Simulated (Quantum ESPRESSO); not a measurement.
# Energy of K$_{2}$Be$_{3}$Pd along an even scaling of the cell

System: K$_{2}$Be$_{3}$Pd (6 atoms in the cell).
Method: Kohn-Sham DFT of a periodic cell, PBE, GBRV 1.5 PBEsol, no spin polarisation (Quantum ESPRESSO 7.5).

The 7 runs differ only in the geometry, by an even scaling of the cell at fixed fractional positions. The structure was made by swapping elements on the sites of another compound; it need not be a known phase.

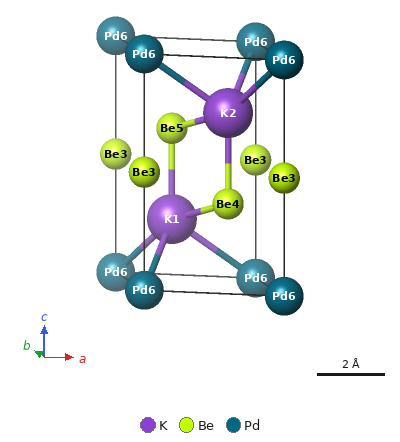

Figure 1. The structure of run 4 (ball-and-stick view of the cell of the calculation, seen slightly off an axis; atoms are numbered from 1 in the order of the input). An atom can appear more than once, as a periodic image.

## Input of run 4
```
&CONTROL
  calculation = 'scf'
  prefix = 'pwscf'
  outdir = './tmp'
  pseudo_dir = './pseudo'
  tprnfor = .true.
  tstress = .true.
  disk_io = 'nowf'
/
&SYSTEM
  ibrav = 0
  nat = 6
  ntyp = 3
  ecutwfc = 45
  ecutrho = 360
  nbnd = 31
  input_dft = 'pbe'
  occupations = 'smearing'
  smearing = 'mv'
  degauss = 0.00367493
  tot_charge = 1
/
&ELECTRONS
  conv_thr = 1.2d-09
  electron_maxstep = 120
  mixing_beta = 0.5
  diago_david_ndim = 3
  mixing_ndim = 2
/
ATOMIC_SPECIES
K     39.0983 k_pbesol_v1.4.uspp.F.UPF
Be     9.0122 be_pbesol_v1.4.uspp.F.UPF
Pd   106.4200 pd_pbesol_v1.4.uspp.F.UPF
CELL_PARAMETERS angstrom
   4.4330347700    0.0000000000    0.0000000000
  -2.2165173900    3.8391207300    0.0000000000
   0.0000000000    0.0000000000    7.1436634800
ATOMIC_POSITIONS crystal
K      0.3333333300    0.6666666700    0.2586412700
K      0.6666666700    0.3333333300    0.7413587300
Be     0.0000000000    0.0000000000    0.5000000000
Be     0.6666666700    0.3333333300    0.3570564700
Be     0.3333333300    0.6666666700    0.6429435300
Pd     0.0000000000    0.0000000000    0.0000000000
K_POINTS automatic
7 7 4 0 0 0
```

Command:
```bash
OMP_NUM_THREADS=1 pw.x -in pw.in > pw.out
```

Lattice vectors (Å) and fractional positions of run 4:
```
   4.433035    0.000000    0.000000
  -2.216517    3.839121    0.000000
   0.000000    0.000000    7.143663
K   0.333333  0.666667  0.258641
K   0.666667  0.333333  0.741359
Be  0.000000  0.000000  0.500000
Be  0.666667  0.333333  0.357056
Be  0.333333  0.666667  0.642944
Pd  0.000000  0.000000  0.000000
```

Run 3 differs from it as follows:
```diff
-   4.4330347700    0.0000000000    0.0000000000
-  -2.2165173900    3.8391207300    0.0000000000
-   0.0000000000    0.0000000000    7.1436634800
+   4.4032819623    0.0000000000    0.0000000000
+  -2.2016409861    3.8133540427    0.0000000000
+   0.0000000000    0.0000000000    7.0957179852
```

## Results, with one run withheld

| run | volume per atom (Å³) | free energy per atom, from the lowest run given (meV) | pressure (GPa) |
| --- | --- | --- | --- |
| 1 | 19.047 | 0.00 | −7.45 |
| 2 | 19.452 | 18.67 | −7.82 |
| 3 | 19.858 | ? | ? |
| 4 | 20.263 | 58.46 | −8.40 |
| 5 | 20.668 | 79.38 | −8.63 |
| 6 | 21.073 | 100.87 | −8.83 |
| 7 | 21.479 | 122.80 | −8.99 |

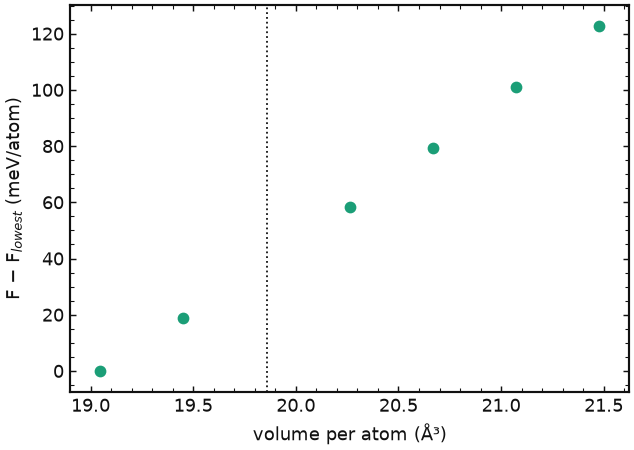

Figure 2. Free energy per atom of the runs given; the dotted line marks run 3.

Estimate the energy of run 3 from the others.

A cubic polynomial in V^(−2/3) (the Birch–Murnaghan form), fitted to the 6 runs given, misses them by at most 0.03 meV per atom. With x = V^(−2/3) − 0.13438 Å⁻², it reads F = 60.37 − 11560 x + 2.0641e+05 x² + 1.3766e+05 x³ (meV per atom). At run 3 it gives 38.22 meV per atom, and the run itself gives 38.19. The slope of the fit gives a pressure −dF/dV of −7.88 GPa there, and the run prints −8.14 GPa. The two needn't agree exactly: the fit is approximate, and the printed stress is taken on a finite basis. The fit has no minimum inside this range.

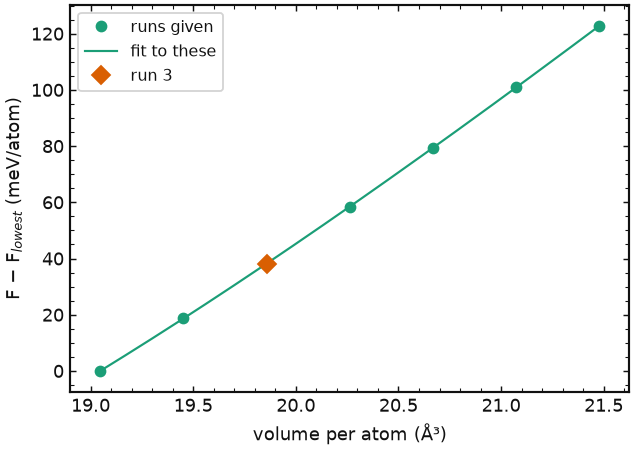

Figure 3. The fit and the withheld run.

## Some lines of the output (run 3)
```
[...]
     total energy              =    -397.49136590 Ry
     total energy              =    -397.48999134 Ry
     total energy              =    -397.49144027 Ry
     total energy              =    -397.49155724 Ry
     total energy              =    -397.49156945 Ry
     total energy              =    -397.49157010 Ry
     total energy              =    -397.49157000 Ry
     total energy              =    -397.49157042 Ry
     total energy              =    -397.49157043 Ry
     the Fermi energy is     6.0830 ev
!    total energy              =    -397.49157043 Ry
     The total energy is F=E-TS. E is the sum of the following terms:
     Computing stress (Cartesian axis) and pressure
          total   stress  (Ry/bohr**3)                   (kbar)     P=      -81.37
```

Notes: Settings chosen away from the usual ones: tot_charge set to 1.0; diago_david_ndim set to 3; mixing_ndim set to 2. Further notes kept with the run: potentials made for another functional. Notes on the run: negative rho. Points of doubt noted for this run: potentials made for another functional. The cell is charged and computed with a neutralising background, so its energy and pressure depend on the cell and aren't those of a real crystal.

Time and hardware: 7 timed runs behind this (PBE single point; inputs of 6 atoms) took 98 s to 2 min of wall time each (median 1.8 min), on one thread of Intel Xeon Platinum 8488C (Sapphire Rapids). The hosts were shared with other jobs, which can slow a run.
